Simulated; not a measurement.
## Meshes and cutoff for the phonons of CsBr (Pm-3m)

Wanted: convergence of the phonons of CsBr (Pm-3m) against cost.

Main program and level: unnamed code; DFT PBE, scalar-relativistic, plane waves, PAW.

The database entry behind the starting cell differs from later determinations by our own check (0.1 to 0.3 % short, probably kX units), so it need not match the best structure at ambient conditions.

## 1. Starting point

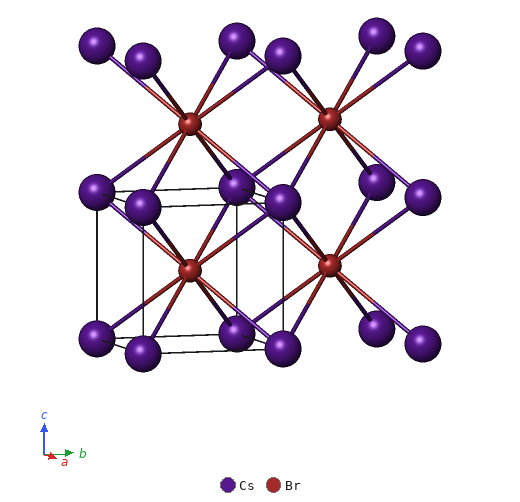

The starting structure, seen slightly off an axis (caesium purple, bromine red). 1×2×2 cells are drawn. Some periodic images of atoms are drawn too.

## 2. Tight relaxation

Phonons need a cell at rest on their own settings, so the relaxation is repeated with tight tolerances on forces and stress, using the mesh and the filling of the phonon run that follows.

File input.yaml:

```yaml
crystal:
  lattice:
    - [4.3893102035, 0.0, 0.0]
    - [0.0, 4.3893102035, 0.0]
    - [0.0, 0.0, 4.3893102035]
  atoms:
    - { symbol: Cs, position: [0.0, 0.0, 0.0] }
    - { symbol: Br, position: [0.5, 0.5, 0.5] }
kpoints:
  mp_grid: { grid: [8, 8, 8] }
hamiltonian:
  xc: pbe
scf:
  occupations: { method: fixed }
output:
  forces: true
  stress: true
  eigenvalues: true
relax:
  adjacent_minimum: "off"
  f_tol: 0.001
  max_steps: 60
  cell: { stress_tol: 0.01 }
```

The run is started by

```console
$ dft run input.yaml --threads 4 --pin off --max-ram 7168MiB --backend cpu --events-out ev --progress --plain --runs-dir out
```

Numbers of over 12 decimals in the logs are rounded to 6 here.

The log of the run:

```text
Engine: dft, aarch64-unknown-linux-gnu
Pseudopotentials: kind: paw
Pseudopotential: Cs, paw, valence charge 9, recommended cutoff 420 eV (normal), Cs.paw
Pseudopotential: Br, paw, valence charge 7, recommended cutoff 420 eV (normal), Br.paw
Functional definition: PBE
  parameter kappa = 0.804
  parameter beta = 0.066725
  exchange = pbe_x(kappa = kappa, mu = beta*pi^2/3)
[...]
--- Relaxed structure (1 steps of the walk, 1 accepted, 1 SCFs on fresh bases) ---
  F+E_penalty+E_count = -8457.48281094 eV   max|allowed force component| = 8.135e-31 eV/Å   (the final SCF, on the basis selected at the relaxed cell)
  cell:  # Å, volume = 84.5646 Å³
    - [4.3893102035, 0.0, 0.0]
    - [0.0, 4.3893102035, 0.0]
    - [0.0, 0.0, 4.3893102035]
  atoms:
    - { symbol: Cs, position: [0.0, 0.0, 0.0] }
    - { symbol: Br, position: [0.5, 0.5, 0.5] }
[key lines of the parts left out:]
SCF converged after 6 iterations
Free energy (F): -8457.482811 eV
Fermi energy:    2.533527 eV
P = ⅓ Tr σ = 0.0042 GPa (0.042 kbar)
```

The job ended after 1.6 s (4 threads of Arm Neoverse V1, shared host; peak memory 0.37 GiB; 5.6 s of CPU time).

Little changed from the start: no atom moved by 0.005 Å and no cell edge by 0.1 %.

Numbers from this step:

```yaml
pressure: 0.004228 GPa
gap_on_the_k_mesh: 4.255 eV
volume_per_atom: 42.28 Å³
direct_gap_on_mesh: 4.275 eV
```

The forces vanish by symmetry and the pressure is 0.004 GPa, within the tolerances set. The cell now holds 42.28 Å³/atom.

## 3. The dispersion

Stability and thermal properties need the whole zone. Linear response on a 4×4×4 q mesh gives force constants as far as a supercell of that size would, and the tensors from the zone-centre run are typed in so that the long-range dipole term is interpolated apart.

input.yaml, the sections that differ from step 2:

```yaml
output:
  eigenvalues: true
phonons:
  method: dfpt
  qmesh: [4, 4, 4]
  temperatures: { t_max: 1000, t_step: 50 }
  qpath:
    path:
      - [[0.0, 0.0, 0.0], [0.0, 0.5, 0.0], [0.5, 0.5, 0.0], [0.0, 0.0, 0.0], [0.5, 0.5, 0.5], [0.0, 0.5, 0.0]]
      - [[0.5, 0.5, 0.5], [0.5, 0.5, 0.0]]
    npoints: 10
  non_analytic_term:
    high_frequency_dielectric_tensor: [[2.9326, 0.0, 0.0], [0.0, 2.9326, 0.0], [0.0, 0.0, 2.9326]]
    born_effective_charges:
      - { species: Cs, tensor: [[1.3183, 0.0, 0.0], [0.0, 1.3183, 0.0], [0.0, 0.0, 1.3183]] }
      - { species: Br, tensor: [[-1.3183, 0.0, 0.0], [0.0, -1.3183, 0.0], [0.0, 0.0, -1.3183]] }
    source: "zone-centre run at this cell"
# crystal, kpoints, hamiltonian, scf: as in step 2
# relax: removed
```

The log of the run:

```text
[...]
Crystal: 2 atoms, lattice volume = 84.565 Å³
Basis set: ecut = 420 eV, 1647 PW (Γ), exchange–correlation on 60×60×60 points (8 copies of the dense FFT grid, shifted against one another)
Bands: 12, of which v1, the nominal top of the filled ones, is band 8 counted from 1 (7 counted from 0)
Symmetry: 48 space group operations
k-points: 35 of 512
[...]
SCF iter   1: F=—  HF=-8457.482243 eV  |F-HF|=—  |Δ(HF+E_count)|=         —  Δρ=3.20e-4  dr2=9.32e-5  ethr=1.77e-3  ⟨swp⟩=6.3  Hψ=2436  notcnv=0  defer=59
[...]
SCF iter   8: F=-8457.482811 eV  HF=-8457.482811 eV  |F-HF|=0.00e0  |Δ(HF+E_count)|=  3.73e-10  Δρ=2.94e-8  dr2=1.17e-12  ethr=1.00e-12  ⟨swp⟩=7.9  Hψ=3275  notcnv=0
SCF 1 converged in 8 iterations: F = -8457.482811 eV  dr2 = 1.17e-12
[...]
NSCF: frozen V_eff on 35 k-points
[...]
DFPT response loops at q = (0, 0, 0) (fractional): preconditioner auto → none (the input reference at scf.mixing.eps_inf says where Resta's filter doesn't serve); β = 0.50; Broyden in place of MSR1
[...]
SCF converged after 8 iterations
Free energy (F): -8457.482811 eV
[...]
Internal energy: -8457.482811 eV  (E = F + TS)
E sigma→0 (E₀):  -8457.482811 eV
Fermi energy:    2.533528 eV
[...]
--- Band table (eV; the first three rows and the last of 35) ---
  k-point 0: bands = [... 4 lower, -3.9677, 2.5129, 2.5129, 2.5129, 6.7884, 7.5105, 7.5105, 11.4336]
  k-point 1: bands = [... 4 lower, -3.9562, 2.2940, 2.4912, 2.4912, 7.1437, 7.6034, 7.8219, 11.3319]
  k-point 2: bands = [... 4 lower, -3.9279, 1.8510, 2.4376, 2.4376, 7.8663, 7.9993, 8.6230, 11.1764]
  k-point 34: bands = [... 4 lower, -4.3060, 1.5102, 1.5102, 1.5102, 10.5313, 10.5313, 10.5313, 11.3417]
--- Phonons (Γ-DFPT): 2 representative perturbations + reference (Σ response iterations 6) ---
  ASR residual: 5.156e-4 → 0.000e0 eV/Å²; symmetrization residual: 1.245e-5 eV/Å²
  ASR residual per site (eV/Å²): 5.16e-4 1.10e-5
  Γ frequencies (cm⁻¹): 0.00 0.00 0.00 55.04 55.04 55.04
--- Phonons (arbitrary-q DFPT): 10 irreducible q on the 4×4×4 mesh ---
  q = [0.0000, 0.0000, 0.0000] (star 1, of the zone-centre solve; hermiticity 4.48e-5, symmetrization 1.46e-12): -0.00 -0.00 -0.00 55.04 55.04 55.04
  q = [0.0000, 0.0000, 0.2500] (star 6, 4 solved perturbations in 640 linear systems a pass and spin channel, the states on 200 of 512 k-point pairs; hermiticity 7.80e-6, symmetrization 3.14e-13): 19.08 19.08 44.89 51.40 51.40 95.40
[...]
q = [0.0000, 0.2500, -0.5000] (star 12, 6 solved perturbations on 200 of 512 k-point pairs; hermiticity 7.20e-6, symmetrization 6.41e-14): 28.22 42.70 43.36 56.75 63.26 76.63
[...]
sum rule: each row above includes the acoustic sum rule's correction from the zone centre's row sums; it moved no ω² by more than (1.03 cm⁻¹)²
  mesh force constants: q→R imaginary residual 1.10e-18; ASR residual 5.156e-4 → 0.000e0 eV/Å²; symmetrization residual 1.110e-15 eV/Å²
  interpolated dispersion: 63 rows × 6 modes
  density of states and harmonic sums: on the 16×16×16 q-mesh, interpolated from the force constants of a 4×4×4 supercell (with the dipole–dipole term of supplied tensors)
  largest difference from the sums on the solved wave vectors: F 1.40e-2 eV, S 1.80e-5 and C_V 3.97e-6 eV/K
  zero-point energy: 0.019400 eV/cell   skipped modes (ω ≤ 0): 3   left out of the sums: 1.22e-4 of the cell's modes: C_V's classical limit lies that fraction below 3 k_B per atom; for a crystal, a wire or a layer, F and S can be off by more, and a phonons.interpolated_qmesh denser along its periods is the remedy for the sampling
```

Wall time 1.9 min (4 threads); peak memory 1 GiB.

This step gave:

* sum-rule residual before enforcement: 5.16e-4 eV/Å²
* lowest frequency on the path: 0 cm⁻¹
* point group: m-3m
* highest frequency on the path or at a solved wavevector: 99.7 cm⁻¹
* mean frequency: 52.2 cm⁻¹
* Debye temperature (second moment): 102 K
* logarithmic mean frequency: 49.2 cm⁻¹
* highest optical mode at the zone centre (no LO-TO term): 55.04 cm⁻¹
* lowest optical zone-centre mode: 55.04 cm⁻¹
* lowest mode on the q mesh (acoustic modes at Γ apart): 19.08 cm⁻¹
* zero-point energy per atom: 9.7 meV
* heat capacity at 300 K: 24.80 J/(mol atoms K)
* vibrational entropy at 300 K: 61.02 J/(mol atoms K)

Frequencies (cm⁻¹) solved at each irreducible wavevector; negative means imaginary. Frequencies by wavevector, by row:

```csv
q in reciprocal lattice units,star,mode 1,mode 2,mode 3,mode 4,mode 5,mode 6
0 0 0,1,0,0,0,55,55,55
0 0 0.25,6,19.1,19.1,44.9,51.4,51.4,95.4
0 0 -0.5,3,30.2,30.2,45.5,45.5,70.9,84.9
0 0.25 0.25,12,22.9,37,47.8,49.7,62.6,82
0 0.25 -0.5,12,28.2,42.7,43.4,56.8,63.3,76.6
0 -0.5 -0.5,3,26.1,39.6,49.9,49.9,69.3,69.3
0.25 0.25 0.25,8,39.3,39.3,49,60.6,60.6,72.6
0.25 0.25 -0.5,12,41.9,42.5,54.4,58.3,59.5,72.2
0.25 -0.5 -0.5,6,41.1,50.5,50.5,57.3,68.6,68.6
-0.5 -0.5 -0.5,1,51.1,51.1,51.1,68,68,68
```

Interpolated from a 4×4×4 q mesh, with the LO-TO term (at Γ the limit along the path; where Γ stands inside the path, tables give the limit on arrival). Phonon branches along the path, in cm⁻¹:

```csv
point,branch 1,branch 2,branch 3,branch 4,branch 5,branch 6
Γ,0,0,0,55,55,100
X,30,30,46,46,71,85
M,26,40,50,50,69,69
Γ,0,0,0,55,55,100
R,51,51,51,68,68,68
X,30,30,46,46,71,85
jump to R,51,51,51,68,68,68
M,26,40,50,50,69,69
```

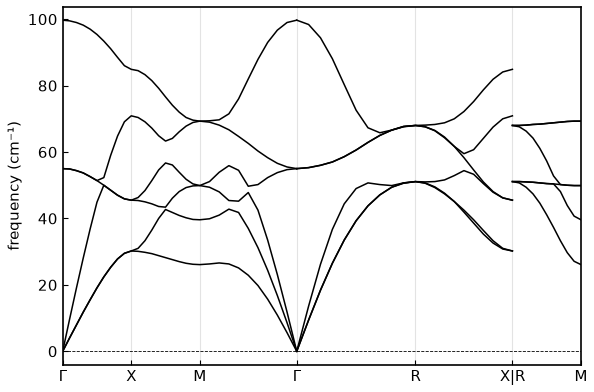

Phonon branches along the path.

Symmetry leaves 10 wavevectors to solve. The lowest mode among them, the acoustic zeros apart, lies at q = (0, 0, 0.25) and is real, 19.1 cm⁻¹.

## 4. Another q mesh, q mesh 2×2×2

The q mesh is changed to 2×2×2, to see how far the force constants must reach.

input.yaml: that of step 3 with these lines changed.

```diff
@@ -18,3 +18,3 @@
   method: dfpt
-  qmesh: [4, 4, 4]
+  qmesh: [2, 2, 2]
   temperatures: { t_max: 1000, t_step: 50 }
```

The log of the run:

```text
[...]
Crystal: 2 atoms, lattice volume = 84.565 Å³
Basis set: ecut = 420 eV, 1647 PW (Γ), exchange–correlation on 60×60×60 points (8 copies of the dense FFT grid, shifted against one another)
Bands: 12, of which v1, the nominal top of the filled ones, is band 8 counted from 1 (7 counted from 0)
Symmetry: 48 space group operations
k-points: 35 of 512
[...]
SCF iter   1: F=—  HF=-8457.482243 eV  |F-HF|=—  |Δ(HF+E_count)|=         —  Δρ=3.20e-4  dr2=9.32e-5  ethr=1.77e-3  ⟨swp⟩=6.3  Hψ=2436  notcnv=0  defer=59
[...]
SCF iter   8: F=-8457.482811 eV  HF=-8457.482811 eV  |F-HF|=0.00e0  |Δ(HF+E_count)|=  3.73e-10  Δρ=2.94e-8  dr2=1.17e-12  ethr=1.00e-12  ⟨swp⟩=7.9  Hψ=3275  notcnv=0
SCF 1 converged in 8 iterations: F = -8457.482811 eV  dr2 = 1.17e-12
[...]
SCF converged after 8 iterations
Free energy (F): -8457.482811 eV
[...]
Internal energy: -8457.482811 eV  (E = F + TS)
E sigma→0 (E₀):  -8457.482811 eV
Fermi energy:    2.533528 eV
[...]
--- Band table (eV; the first three rows and the last of 35) ---
  k-point 0: bands = [... 4 lower, -3.9677, 2.5129, 2.5129, 2.5129, 6.7884, 7.5105, 7.5105, 11.4336]
  k-point 1: bands = [... 4 lower, -3.9562, 2.2940, 2.4912, 2.4912, 7.1437, 7.6034, 7.8219, 11.3319]
  k-point 2: bands = [... 4 lower, -3.9279, 1.8510, 2.4376, 2.4376, 7.8663, 7.9993, 8.6230, 11.1764]
  k-point 34: bands = [... 4 lower, -4.3060, 1.5102, 1.5102, 1.5102, 10.5313, 10.5313, 10.5313, 11.3417]
[...]
ASR residual: 5.156e-4 → 0.000e0 eV/Å²; symmetrization residual: 1.245e-5 eV/Å²
  ASR residual per site (eV/Å²): 5.16e-4 1.10e-5
  Γ frequencies (cm⁻¹): 0.00 0.00 0.00 55.04 55.04 55.04
--- Phonons (arbitrary-q DFPT): 4 irreducible q on the 2×2×2 mesh ---
[...]
interpolated dispersion: 63 rows × 6 modes
[...]
```

Run time: 24 s. Hardware: 4 threads; peak memory 0.65 GiB; 91 s of CPU time.

This step gave:

* mean frequency: 51.9 cm⁻¹
* Debye temperature (second moment): 101 K
* logarithmic mean frequency: 48.9 cm⁻¹
* lowest mode on the q mesh (acoustic modes at Γ apart): 26.13 cm⁻¹
* zero-point energy per atom: 9.65 meV
* vibrational entropy at 300 K: 61.18 J/(mol atoms K)

Frequencies (cm⁻¹) solved at each irreducible wavevector; negative means imaginary. Frequencies by wavevector, by row:

```csv
q in reciprocal lattice units,star,mode 1,mode 2,mode 3,mode 4,mode 5,mode 6
0 0 0,1,0,0,0,55,55,55
0 0 -0.5,3,30.2,30.2,45.5,45.5,70.9,84.9
0 -0.5 -0.5,3,26.1,39.6,49.9,49.9,69.3,69.3
-0.5 -0.5 -0.5,1,51.1,51.1,51.1,68,68,68
```

Interpolated from a 2×2×2 q mesh, rough between the solved points, with the LO-TO term (at Γ the limit along the path; where Γ stands inside the path, tables give the limit on arrival). The phonon branches at the labelled points (cm⁻¹):

```csv
point,branch 1,branch 2,branch 3,branch 4,branch 5,branch 6
Γ,0,0,0,55,55,100
X,30,30,46,46,71,85
M,26,40,50,50,69,69
Γ,0,0,0,55,55,100
R,51,51,51,68,68,68
X,30,30,46,46,71,85
jump to R,51,51,51,68,68,68
M,26,40,50,50,69,69
```

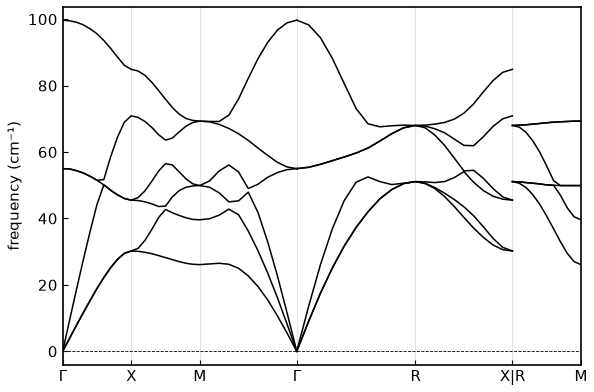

Phonon branches along the path.

The mean frequency is 51.9 cm⁻¹, -0.3 cm⁻¹ against the base run.

The highest branch reaches 99.7 cm⁻¹ on this path, at Γ. No branch goes imaginary on this path.

## 5. Another q mesh, k-mesh 9×9×9, q mesh 3×3×3

The q mesh is changed to 3×3×3, to see how far the force constants must reach; the k mesh is 9×9×9, against 8×8×8 in the base run, so that the q mesh divides it.

input.yaml: that of step 4 with these lines changed.

```diff
@@ -9,3 +9,3 @@
 kpoints:
-  mp_grid: { grid: [8, 8, 8] }
+  mp_grid: { grid: [9, 9, 9] }
 hamiltonian:
@@ -18,3 +18,3 @@
   method: dfpt
-  qmesh: [2, 2, 2]
+  qmesh: [3, 3, 3]
   temperatures: { t_max: 1000, t_step: 50 }
```

The log of the run:

```text
[...]
Crystal: 2 atoms, lattice volume = 84.565 Å³
Basis set: ecut = 420 eV, 1647 PW (Γ), exchange–correlation on 60×60×60 points (8 copies of the dense FFT grid, shifted against one another)
Bands: 12, of which v1, the nominal top of the filled ones, is band 8 counted from 1 (7 counted from 0)
Symmetry: 48 space group operations
k-points: 35 of 729
[...]
k-point 34: bands = [... 4 lower, -4.2985, 1.5456, 1.5456, 1.5921, 10.1113, 10.4402, 10.4402, 11.2351]
[...]
ASR residual: 5.688e-4 → 0.000e0 eV/Å²; symmetrization residual: 4.987e-6 eV/Å²
  ASR residual per site (eV/Å²): 5.69e-4 1.54e-4
  Γ frequencies (cm⁻¹): 0.00 0.00 0.00 55.04 55.04 55.04
--- Phonons (arbitrary-q DFPT): 4 irreducible q on the 3×3×3 mesh ---
[...]
interpolated dispersion: 63 rows × 6 modes
[...]
[key lines of the parts left out:]
SCF converged after 8 iterations
Free energy (F): -8457.482811 eV
Fermi energy:    2.522705 eV
```

Elapsed: 56 s, on 4 threads; peak memory 1.2 GiB; 3.6 min of CPU time.

Frequencies (cm⁻¹) solved at each irreducible wavevector; negative means imaginary. Frequencies by wavevector, by row:

```csv
q in reciprocal lattice units,star,mode 1,mode 2,mode 3,mode 4,mode 5,mode 6
0 0 0,1,0,0,0,55,55,55
0 0 0.3333,6,24.4,24.4,49,49,56.9,91.9
0 0.3333 0.3333,12,26,43.6,44.2,56,66,72.9
0.3333 0.3333 0.3333,8,46.1,46.1,50.6,64.1,64.1,66
```

The mean frequency is 52.1 cm⁻¹, -0.1 cm⁻¹ against the base run, whose k mesh differs too.

## 6. Another q mesh, k-mesh 12×12×12, q mesh 6×6×6

The q mesh is changed to 6×6×6, to see how far the force constants must reach; the k mesh is 12×12×12, against 8×8×8 in the base run, so that the q mesh divides it.

input.yaml: that of step 5 with these lines changed.

```diff
@@ -9,3 +9,3 @@
 kpoints:
-  mp_grid: { grid: [9, 9, 9] }
+  mp_grid: { grid: [12, 12, 12] }
 hamiltonian:
@@ -18,3 +18,3 @@
   method: dfpt
-  qmesh: [3, 3, 3]
+  qmesh: [6, 6, 6]
   temperatures: { t_max: 1000, t_step: 50 }
```

The log of the run:

```text
[...]
Crystal: 2 atoms, lattice volume = 84.565 Å³
Basis set: ecut = 420 eV, 1647 PW (Γ), exchange–correlation on 60×60×60 points (8 copies of the dense FFT grid, shifted against one another)
Bands: 12, of which v1, the nominal top of the filled ones, is band 8 counted from 1 (7 counted from 0)
Symmetry: 48 space group operations
k-points: 84 of 1728
[...]
k-point 83: bands = [... 4 lower, -4.3060, 1.5102, 1.5102, 1.5102, 10.5313, 10.5313, 10.5313, 11.3417]
[...]
ASR residual: 5.525e-4 → 0.000e0 eV/Å²; symmetrization residual: 9.549e-6 eV/Å²
  ASR residual per site (eV/Å²): 5.52e-4 2.74e-5
  Γ frequencies (cm⁻¹): 0.00 0.00 0.00 55.04 55.04 55.04
--- Phonons (arbitrary-q DFPT): 20 irreducible q on the 6×6×6 mesh ---
[...]
interpolated dispersion: 63 rows × 6 modes
[...]
[key lines of the parts left out:]
SCF converged after 9 iterations
Free energy (F): -8457.482811 eV
Fermi energy:    2.533527 eV
```

It took 17 min on 4 threads; peak memory 3.8 GiB.

Frequencies (cm⁻¹) solved at each irreducible wavevector; negative means imaginary. Frequencies by wavevector, by row:

```csv
q in reciprocal lattice units,star,mode 1,mode 2,mode 3,mode 4,mode 5,mode 6
0 0 0,1,0,0,0,55,55,55
0 0 0.1667,6,13.1,13.1,31.1,53.4,53.4,97.8
0 0 0.3333,6,24.4,24.4,49,49,56.9,91.9
0 0 -0.5,3,30.2,30.2,45.5,45.5,70.9,84.9
0 0.1667 0.1667,12,17.1,26.9,36.7,51.7,58.9,91.2
0 0.1667 0.3333,24,24.8,33.8,47.4,55.7,56.8,84.9
0 0.1667 -0.5,12,29.2,37.6,44.1,52.5,66.4,80.8
0 0.3333 0.3333,12,26,43.6,44.2,56,66,72.9
0 0.3333 -0.5,12,27.2,41.2,47.6,54.6,65.4,72.6
0 -0.5 -0.5,3,26.1,39.6,49.9,49.9,69.3,69.3
0.1667 0.1667 0.1667,8,29.1,29.1,39.4,57.6,57.6,85.4
0.1667 0.1667 0.3333,24,33.8,34.5,54.3,54.5,56.6,79.6
0.1667 0.1667 -0.5,12,36.5,37.3,51.3,52.5,62.8,77.6
0.1667 0.3333 0.3333,24,34.9,44.9,52.4,54,65.4,70.4
0.1667 0.3333 -0.5,24,35.4,47.3,50.5,54,64.7,71.3
0.1667 -0.5 -0.5,6,34.6,49.8,50.2,50.2,69,69
0.3333 0.3333 0.3333,8,46.1,46.1,50.6,64.1,64.1,66
0.3333 0.3333 -0.5,12,46.7,46.8,51.9,63.5,63.6,69.1
0.3333 -0.5 -0.5,6,46.5,50.8,50.8,63.2,68.3,68.3
-0.5 -0.5 -0.5,1,51.1,51.1,51.1,68,68,68
```

The mean frequency is 52.2 cm⁻¹, +0.0 cm⁻¹ against the base run, whose k mesh differs too.

(Continued in part 2 of 3.)

[Logs are printed without paths, hosts, clocks, repeated set-up lines and the standing remarks that a program may print on its own settings, such as how far it seeks lower states.]

[Hosts, paths, dates, database ids (printed as entryN), source tags and the programs' standing remarks are cut or masked in the printed files.]
